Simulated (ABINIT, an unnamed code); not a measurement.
## Lattice dynamics of H (I4/mmm) in two programs

Aim: the phonon dispersion of H (I4/mmm), checked by a second program.

Calculated with ABINIT 10.8.3; DFT LDA, scalar-relativistic, plane waves, PseudoDojo norm-conserving pseudopotentials.

## Step 1: Starting point

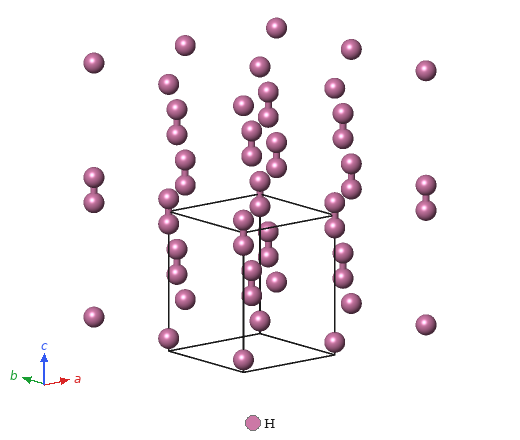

The starting structure, seen from a free direction (hydrogen pink). 2×2×2 cells are drawn. This picture shows the conventional cell, with its axes. Bonds to atoms that aren't drawn are left out. Some periodic images of atoms are drawn too.

## Step 2: A first look

A first run with smearing and empty bands tells whether the crystal has a gap, which decides between fixed occupations and smearing later on.

File probe.abi:

```
# ground state
tolvrs 1.0d-08
prtden 1
prtwf 1
prtpot 1

# basis, mesh and filling
ecut 31.0
ngkpt 8 8 8
nshiftk 1
shiftk 0.0 0.0 0.0
istwfk *1
occopt 7
tsmear 0.005
nband 6
nstep 100
diemac 9.0
prtebands 0
prtgsr 0
useylm 1

# cell and atoms
acell 3*1.0 Angstrom
rprim 
    -1.69153447 1.69153447 2.05847399
    1.69153447 -1.69153447 2.05847399
    1.69153447 1.69153447 -2.05847399
ntypat 1
znucl 1
natom 2
typat 1 1
xred 
    0.9098622900 0.9098622900 0.0
    0.0901377100 0.0901377100 0.0
pp_dirpath "./pseudo"
pseudos "H.upf"
```

Command:

```sh
> OMP_NUM_THREADS=1 mpirun -n 2 abinit probe.abi > probe.log
```

Numbers of over 12 decimals in the logs are rounded to 6 here.

probe.abo, the main output file:

```text
[banners, grids, parts of the stress and lines that vanish by symmetry left out]
- input  file    -> probe.abi
- output file    -> probe.abo
- root for input  files -> probei
[...]
Symmetries : space group I4/m m m (#139); Bravais tI (body-center tetrag.)
[...]
mpw =        1336          nfft =       27000          nkpt =          59
[...]
== DATASET  1 ==================================================================
[...]
cutoff_energies: {ecut:  31.0, pawecutdg:  -1.0, }
[...]
ETOT  1  -1.132419    -1.132E+00 2.638E-02 2.918E+01
 ETOT  2  -1.140012    -7.593E-03 1.076E-03 2.381E-01
 ETOT  3  -1.140022    -1.018E-05 3.234E-05 2.423E-02
 ETOT  4  -1.140023    -1.596E-06 6.382E-06 7.226E-05
 ETOT  5  -1.140023    -3.083E-09 9.018E-07 1.472E-06
 ETOT  6  -1.140023    -6.439E-11 5.017E-06 2.502E-08
 ETOT  7  -1.140023    -4.156E-12 2.700E-07 5.334E-10
 At SCF step    7       vres2   =  5.33E-10 < tolvrs=  1.00E-08 =>converged.
[...]
sigma(1 1)=  2.98430480E-05  sigma(3 2)=  0.00000000E+00
  sigma(2 2)=  2.98430480E-05  sigma(3 1)=  0.00000000E+00
  sigma(3 3)= -1.32280958E-04  sigma(2 1)=  0.00000000E+00
[...]
convergence: {deltae: -4.156E-12, res2:  5.334E-10, residm:  2.700E-07, diffor: null, }
etotal    :  -1.14002339E+00
[...]
sigma(1 1)=  2.98430480E-05  sigma(3 2)=  0.00000000E+00
  sigma(2 2)=  2.98430480E-05  sigma(3 1)=  0.00000000E+00
  sigma(3 3)= -1.32280958E-04  sigma(2 1)=  0.00000000E+00
[...]
- sigma(1 1)=  8.78012784E-01  sigma(3 2)=  0.00000000E+00
- sigma(2 2)=  8.78012784E-01  sigma(3 1)=  0.00000000E+00
- sigma(3 3)= -3.89184015E+00  sigma(2 1)=  0.00000000E+00
[...]
fcart     -1.5032030575E-18 -3.2379265335E-18 -1.7936937418E-02
           strten      2.9843047957E-05  2.9843047957E-05 -1.3228095806E-04
================================================================================

[key lines of the parts left out:]
pressure_GPa:   7.1194E-01
```

Elapsed: 4.9 s, on 2 MPI ranks of Arm Neoverse V2, shared host; 9.4 s of CPU time.

This step gave:

| Item | Value |
| --- | --- |
| volume per atom | 11.78 Å³ |
| pressure | 0.7119 GPa |
| gap on the k-mesh | 8.310 eV |

A gap of 8.3 eV opens on this mesh, so the crystal is taken as an insulator; the printed pressure holds the stress of the finite basis too.

## Step 3: Relaxing the cell and atoms

The harmonic expansion starts where the forces on the atoms vanish, and stress shifts the frequencies, so cell and atoms are relaxed with tight thresholds.

File relax.abi:

```
# relaxation
ionmov 2
optcell 2
ecutsm 0.5
dilatmx 1.08
ntime 40
tolmxf 1.0d-05
tolvrs 1.0d-14
prtwf 0
prtden 0
chksymtnons 0

# basis, mesh and filling
ecut 31.0
ngkpt 8 8 8
nshiftk 1
shiftk 0.0 0.0 0.0
istwfk *1
occopt 1
nband 1
nstep 100
diemac 9.0
prtebands 0
prtgsr 0
useylm 1

# cell and atoms
acell 3*1.0 Angstrom
rprim 
    -1.69153447 1.69153447 2.05847399
    1.69153447 -1.69153447 2.05847399
    1.69153447 1.69153447 -2.05847399
ntypat 1
znucl 1
natom 2
typat 1 1
xred 
    0.9098622900 0.9098622900 0.0
    0.0901377100 0.0901377100 0.0
pp_dirpath "./pseudo"
pseudos "H.upf"
```

Command:

```sh
> OMP_NUM_THREADS=1 mpirun -n 2 abinit relax.abi > relax.log
```

relax.abo, the main output file:

```text
[banners, grids, parts of the stress and lines that vanish by symmetry left out]
- input  file    -> relax.abi
- output file    -> relax.abo
- root for input  files -> relaxi
[...]
Symmetries : space group I4/m m m (#139); Bravais tI (body-center tetrag.)
[...]
mpw =        1674          nfft =       46656          nkpt =          59
[...]
== DATASET  1 ==================================================================
[...]
cutoff_energies: {ecut:  31.0, pawecutdg:  -1.0, }
[...]
ETOT  1  -1.132972    -1.133E+00 2.608E-05 5.102E+01
 ETOT  2  -1.140002    -7.030E-03 4.511E-08 4.049E-01
 ETOT  3  -1.140014    -1.150E-05 1.100E-07 4.398E-02
 ETOT  4  -1.140015    -1.700E-06 1.063E-08 1.251E-04
 ETOT  5  -1.140015    -3.301E-09 2.810E-11 2.475E-06
[...]
At SCF step   10       vres2   =  5.54E-17 < tolvrs=  1.00E-14 =>converged.
[...]
sigma(1 1)=  2.44431513E-05  sigma(3 2)=  0.00000000E+00
  sigma(2 2)=  2.44431513E-05  sigma(3 1)=  0.00000000E+00
  sigma(3 3)= -1.36103925E-04  sigma(2 1)=  0.00000000E+00
[...]
convergence: {deltae: -3.597E-14, res2:  5.538E-17, residm:  6.346E-21, diffor: null, }
etotal    :  -1.14001533E+00
[...]
ETOT  1  -1.140433    -1.140E+00 9.951E-04 1.191E-01
[...]
At SCF step    8       vres2   =  1.86E-15 < tolvrs=  1.00E-14 =>converged.
[...]
sigma(1 1)=  2.51662146E-05  sigma(3 2)=  0.00000000E+00
  sigma(2 2)=  2.51662146E-05  sigma(3 1)=  0.00000000E+00
  sigma(3 3)= -5.39963162E-06  sigma(2 1)=  0.00000000E+00
[...]
convergence: {deltae:  4.263E-14, res2:  1.862E-15, residm:  9.142E-20, diffor: null, }
etotal    :  -1.14043916E+00
[...]
ETOT  1  -1.140460    -1.140E+00 5.223E-03 4.538E-03
[...]
At SCF step    8       vres2   =  3.37E-16 < tolvrs=  1.00E-14 =>converged.
[...]
sigma(1 1)=  2.52412127E-05  sigma(3 2)=  0.00000000E+00
  sigma(2 2)=  2.52412127E-05  sigma(3 1)=  0.00000000E+00
  sigma(3 3)=  1.91063643E-05  sigma(2 1)=  0.00000000E+00
[...]
convergence: {deltae: -2.998E-14, res2:  3.372E-16, residm:  4.780E-21, diffor: null, }
etotal    :  -1.14046021E+00
[...]
ETOT  1  -1.140473    -1.140E+00 1.040E-02 1.019E-02
[...]
At SCF step    8       vres2   =  1.31E-15 < tolvrs=  1.00E-14 =>converged.
[...]
sigma(1 1)=  2.52625267E-05  sigma(3 2)=  0.00000000E+00
  sigma(2 2)=  2.52625267E-05  sigma(3 1)=  0.00000000E+00
  sigma(3 3)=  2.98329492E-05  sigma(2 1)=  0.00000000E+00
[...]
convergence: {deltae:  2.554E-14, res2:  1.308E-15, residm:  1.121E-20, diffor: null, }
etotal    :  -1.14047361E+00
[...]
ETOT  1  -1.140499    -1.140E+00 6.532E-07 2.923E-01
[...]
sigma(1 1)=  2.51910102E-05  sigma(3 2)=  0.00000000E+00
  sigma(2 2)=  2.51910102E-05  sigma(3 1)=  0.00000000E+00
[...]
convergence: {deltae:  4.263E-14, res2:  1.409E-16, residm:  4.140E-21, diffor: null, }
etotal    :  -1.14052752E+00
[...]
ETOT  1  -1.140466    -1.140E+00 6.002E-02 1.906E+00
[...]
convergence: {deltae:  1.910E-14, res2:  4.577E-16, residm:  1.541E-20, diffor: null, }
etotal    :  -1.14065318E+00
[...]
ETOT  1  -1.138860    -1.139E+00 4.812E-03 2.518E+01
[...]
convergence: {deltae: -1.088E-14, res2:  9.307E-16, residm:  3.767E-20, diffor: null, }
etotal    :  -1.14106958E+00
[...]
ETOT  1  -1.140081    -1.140E+00 7.875E-02 1.514E+01
[...]
convergence: {deltae:  4.219E-15, res2:  1.002E-16, residm:  6.163E-21, diffor: null, }
etotal    :  -1.14132654E+00
[...]
ETOT  1  -1.141480    -1.141E+00 5.110E-10 4.150E-02
[...]
convergence: {deltae: -6.217E-15, res2:  1.162E-16, residm:  1.248E-21, diffor: null, }
etotal    :  -1.14148123E+00
[...]
ETOT  1  -1.141561    -1.142E+00 3.485E-03 2.272E-01
[...]
convergence: {deltae: -1.799E-14, res2:  7.378E-16, residm:  1.598E-20, diffor: null, }
etotal    :  -1.14157906E+00
[...]
convergence: {deltae: -2.887E-15, res2:  7.393E-15, residm:  1.214E-19, diffor: null, }
etotal    :  -1.14158026E+00
[...]
convergence: {deltae: -1.954E-14, res2:  2.861E-15, residm:  1.713E-20, diffor: null, }
etotal    :  -1.14158042E+00
[...]
convergence: {deltae:  2.753E-14, res2:  5.891E-16, residm:  1.279E-20, diffor: null, }
etotal    :  -1.14158171E+00
[...]
convergence: {deltae:  2.220E-16, res2:  3.579E-15, residm:  1.706E-19, diffor: null, }
etotal    :  -1.14158358E+00
[...]
convergence: {deltae:  1.266E-14, res2:  2.882E-16, residm:  7.817E-21, diffor: null, }
etotal    :  -1.14158781E+00
[...]
ETOT  1  -1.141586    -1.142E+00 1.086E-01 4.833E-01
[...]
convergence: {deltae:  1.910E-14, res2:  2.050E-15, residm:  7.593E-20, diffor: null, }
etotal    :  -1.14159232E+00
[...]
ETOT  1  -1.141596    -1.142E+00 2.274E-10 3.969E-02
[...]
convergence: {deltae:  6.017E-14, res2:  6.291E-15, residm:  3.783E-19, diffor: null, }
etotal    :  -1.14159883E+00
[...]
ETOT  1  -1.141605    -1.142E+00 5.146E-07 4.059E-02
[...]
convergence: {deltae: -6.972E-14, res2:  3.153E-16, residm:  7.362E-21, diffor: null, }
etotal    :  -1.14160694E+00
[...]
ETOT  1  -1.141608    -1.142E+00 1.227E-07 6.908E-03
[...]
convergence: {deltae:  5.596E-14, res2:  3.904E-15, residm:  4.802E-20, diffor: null, }
etotal    :  -1.14160798E+00
[...]
ETOT  1  -1.141608    -1.142E+00 8.783E-10 1.549E-03
[...]
At SCF step    7       vres2   =  9.64E-16 < tolvrs=  1.00E-14 =>converged.
[...]
sigma(2 2)=  8.64111417E-08  sigma(3 1)=  0.00000000E+00
  sigma(3 3)=  1.50234645E-07  sigma(2 1)=  0.00000000E+00
[...]
convergence: {deltae: -1.910E-14, res2:  9.640E-16, residm:  6.438E-21, diffor: null, }
etotal    :  -1.14160806E+00
[...]
ETOT  1  -1.141608    -1.142E+00 6.219E-10 1.079E-04
[...]
ETOT  5  -1.141608     1.665E-14 1.573E-17 1.559E-12
 ETOT  6  -1.141608    -1.554E-14 1.105E-19 4.343E-15
 At SCF step    6       vres2   =  4.34E-15 < tolvrs=  1.00E-14 =>converged.
[...]
sigma(1 1)=  5.69480711E-10  sigma(3 2)=  0.00000000E+00
  sigma(2 2)=  5.69480711E-10  sigma(3 1)=  0.00000000E+00
  sigma(3 3)= -8.16969722E-08  sigma(2 1)=  0.00000000E+00
[...]
convergence: {deltae: -1.554E-14, res2:  4.343E-15, residm:  1.105E-19, diffor: null, }
etotal    :  -1.14160806E+00
[...]
At Broyd/MD step  21, gradients are converged :
[...]
sigma(1 1)=  5.69480711E-10  sigma(3 2)=  0.00000000E+00
  sigma(2 2)=  5.69480711E-10  sigma(3 1)=  0.00000000E+00
  sigma(3 3)= -8.16969722E-08  sigma(2 1)=  0.00000000E+00
[...]
- sigma(1 1)=  1.67547010E-05  sigma(3 2)=  0.00000000E+00
- sigma(2 2)=  1.67547010E-05  sigma(3 1)=  0.00000000E+00
- sigma(3 3)= -2.40360791E-03  sigma(2 1)=  0.00000000E+00
[...]
fcart     -2.4189918674E-22  1.8161728689E-22 -6.3872251085E-06
           strten      5.6948071058E-10  5.6948071058E-10 -8.1696972214E-08
================================================================================

[key lines of the parts left out:]
pressure_GPa:   7.9003E-04
Total energy (etotal) [Ha]= -1.14160805671457E+00
```

Wall time 47 s (2 MPI ranks).

Step by step:

```tsv
step	energy less that of the first step (eV)	largest force (eV/Å)	volume (Å³)
1	0.0000	0.9227	23.56
2	-0.0115	0.1603	23.62
3	-0.0121	0.0215	23.58
4	-0.0125	0.0387	23.50
5	-0.0139	0.1865	23.06
6	-0.0174	0.3669	21.95
7	-0.0287	0.6759	18.03
8	-0.0357	0.6278	15.44
9	-0.0399	0.3970	15.57
10	-0.0426	0.0324	15.38
11	-0.0426	0.0035	15.31
12	-0.0426	0.0081	15.30
13	-0.0426	0.0335	15.27
14	-0.0427	0.0626	15.27
15	-0.0428	0.1010	15.29
16	-0.0429	0.1542	15.24
17	-0.0431	0.1116	15.34
18	-0.0433	0.0384	15.37
19	-0.0433	0.0009	15.31
20	-0.0433	0.0002	15.33
21	-0.0433	0.0003	15.33
```

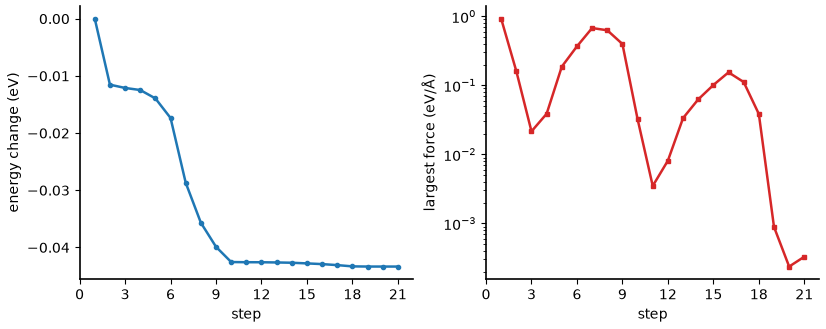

Energy and largest force along the relaxation.

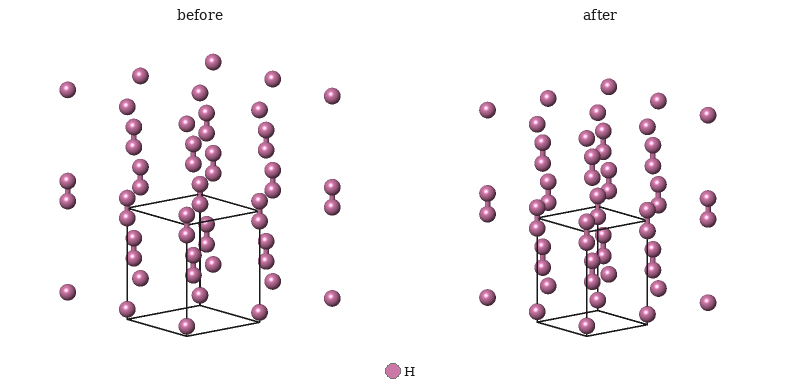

Before and after, at one scale. Bonds to atoms that aren't drawn are left out.

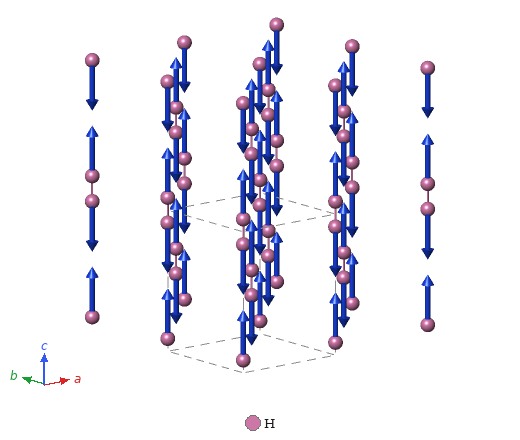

Displacements in the relaxation, exaggerated, measured against the changing cell; the longest in the cell stands for 0.04 Å. Bonds to atoms that aren't drawn are left out. 2×2×2 conventional cells are drawn. Some periodic images of atoms are drawn too.

```tsv
cell as run	before	after	change
a (Å)	3.156	2.773	-12.1 %
b (Å)	3.156	2.773	-12.1 %
c (Å)	3.156	2.773	-12.1 %
α (°)	115.18	118.89	+3.2 %
β (°)	115.18	118.89	+3.2 %
γ (°)	98.58	91.94	-6.7 %
volume (Å³/atom)	11.78	7.66	-34.9 %
```

The atoms that moved most (Å, as changes of fractional coordinates times the final cell):

```tsv
atom	dx	dy	dz	length
H1	0.000	0.000	-0.038	0.038
H2	0.000	0.000	0.038	0.038
```

The relaxed structure:

```xyz
2
Lattice="-1.4099 1.4099 1.9276 1.4099 -1.4099 1.9276 1.4099 1.4099 -1.9276" Properties=species:S:1:pos:R:3 pbc="T T T"
H     0.0000    0.0000    3.4702
H     0.0000    0.0000    0.3851
```

This step gave:

* volume per atom: 7.664 Å³
* pressure: 7.90e-4 GPa

The volume changes by -34.9 % in this run and stands -34.9 % from the first cell.

## Step 4: Ground state

First-order wavefunctions inherit every error of the ground state, hence the very tight tolvrs.

File gs.abi:

```
# ground state
tolvrs 1.0d-16
prtden 1
prtwf 1
prtpot 1

# basis, mesh and filling
ecut 31.0
ngkpt 8 8 8
nshiftk 1
shiftk 0.0 0.0 0.0
istwfk *1
occopt 1
nband 1
nstep 100
diemac 9.0
prtebands 0
prtgsr 0
useylm 1

# cell and atoms
acell 3*1.0 Angstrom
rprim 
    -1.409912156 1.409912156 1.92764243
    1.409912156 -1.409912156 1.92764243
    1.409912156 1.409912156 -1.92764243
ntypat 1
znucl 1
natom 2
typat 1 1
xred 
    0.9001183123 0.9001183123 0.0
    0.0998816877 0.0998816877 0.0
pp_dirpath "./pseudo"
pseudos "H.upf"
```

Command:

```sh
> OMP_NUM_THREADS=1 mpirun -n 2 abinit gs.abi > gs.log
```

gs.abo, the main output file:

```text
[banners, grids, parts of the stress and lines that vanish by symmetry left out]
- input  file    -> gs.abi
- output file    -> gs.abo
- root for input  files -> gsi
[...]
Symmetries : space group I4/m m m (#139); Bravais tI (body-center tetrag.)
[...]
mpw =         877          nfft =       27000          nkpt =          59
[...]
== DATASET  1 ==================================================================
[...]
cutoff_energies: {ecut:  31.0, pawecutdg:  -1.0, }
[...]
ETOT  1  -1.136814    -1.137E+00 6.423E-05 2.633E+01
 ETOT  2  -1.141611    -4.797E-03 8.114E-09 1.047E-01
 ETOT  3  -1.141616    -5.797E-06 4.415E-08 7.197E-03
 ETOT  4  -1.141617    -3.711E-07 2.238E-09 2.038E-05
 ETOT  5  -1.141617    -3.933E-10 3.108E-12 1.832E-07
 ETOT  6  -1.141617    -3.357E-12 3.695E-14 4.731E-10
 ETOT  7  -1.141617    -2.576E-14 2.740E-16 3.515E-12
 ETOT  8  -1.141617    -7.550E-15 1.564E-18 2.433E-14
 ETOT  9  -1.141617     5.773E-15 1.243E-20 6.309E-17
 At SCF step    9       vres2   =  6.31E-17 < tolvrs=  1.00E-16 =>converged.
[...]
sigma(1 1)=  8.73743008E-06  sigma(3 2)=  0.00000000E+00
  sigma(2 2)=  8.73743008E-06  sigma(3 1)=  0.00000000E+00
  sigma(3 3)=  5.89341150E-06  sigma(2 1)=  0.00000000E+00
[...]
convergence: {deltae:  5.773E-15, res2:  6.309E-17, residm:  1.243E-20, diffor: null, }
etotal    :  -1.14161686E+00
[...]
sigma(1 1)=  8.73743008E-06  sigma(3 2)=  0.00000000E+00
  sigma(2 2)=  8.73743008E-06  sigma(3 1)=  0.00000000E+00
  sigma(3 3)=  5.89341150E-06  sigma(2 1)=  0.00000000E+00
[...]
- sigma(1 1)=  2.57064068E-01  sigma(3 2)=  0.00000000E+00
- sigma(2 2)=  2.57064068E-01  sigma(3 1)=  0.00000000E+00
- sigma(3 3)=  1.73390153E-01  sigma(2 1)=  0.00000000E+00
[...]
fcart      2.4002845718E-23  2.4002845718E-23  3.7022842935E-07
           strten      8.7374300838E-06  8.7374300838E-06  5.8934114984E-06
================================================================================

[key lines of the parts left out:]
pressure_GPa:  -2.2917E-01
```

Run time: 3.3 s. Hardware: 2 MPI ranks.

Numbers from this step:

```
pressure : -0.2292 GPa
```

The cell stands at -0.23 GPa: the relaxation ran with a smoothed cutoff, and the difference is a stress of the finite basis.

## Step 5: The gap at rest

Empty bands on the ground state's density check that the gap assumed so far is there in this cell.

File gap.abi:

```
# empty bands on the ground state's density
iscf -2
getden_filepath "gso_DEN"
tolwfr 1.0d-12
nbdbuf 2
prtwf 0

# basis, mesh and filling
ecut 31.0
ngkpt 8 8 8
nshiftk 1
shiftk 0.0 0.0 0.0
istwfk *1
occopt 1
nband 5
nstep 100
diemac 9.0
prtebands 0
prtgsr 0
useylm 1

# cell and atoms
acell 3*1.0 Angstrom
rprim 
    -1.409912156 1.409912156 1.92764243
    1.409912156 -1.409912156 1.92764243
    1.409912156 1.409912156 -1.92764243
ntypat 1
znucl 1
natom 2
typat 1 1
xred 
    0.9001183123 0.9001183123 0.0
    0.0998816877 0.0998816877 0.0
pp_dirpath "./pseudo"
pseudos "H.upf"
```

Command:

```sh
> OMP_NUM_THREADS=1 mpirun -n 2 abinit gap.abi > gap.log
```

gap.abo, the main output file:

```text
[banners, grids, parts of the stress and lines that vanish by symmetry left out]
- input  file    -> gap.abi
- output file    -> gap.abo
- root for input  files -> gapi
[...]
Symmetries : space group I4/m m m (#139); Bravais tI (body-center tetrag.)
[...]
mpw =         877          nfft =       27000          nkpt =          59
[...]
== DATASET  1 ==================================================================
[...]
cutoff_energies: {ecut:  31.0, pawecutdg:  -1.0, }
[...]
-outvars: echo values of variables after computation
            acell      1.8897261259E+00  1.8897261259E+00  1.8897261259E+00 Bohr
================================================================================
```

It took 2.7 s on 2 MPI ranks.

Numbers from this step:

* gap on the k-mesh: 7.182 eV

In this cell the gap on the mesh is 7.2 eV, indirect (smallest direct 7.7 eV), so fixed occupations hold.

[end of part 1 of 5]

[Host names and launcher messages were left out of these logs when they were recorded.]

[Logs are printed without paths, hosts, clocks, repeated set-up lines and the standing remarks that a program may print on its own settings, such as how far it seeks lower states.]

[Hosts, paths, dates, database ids (printed as entryN), source tags and the programs' standing remarks are cut or masked in the printed files.]
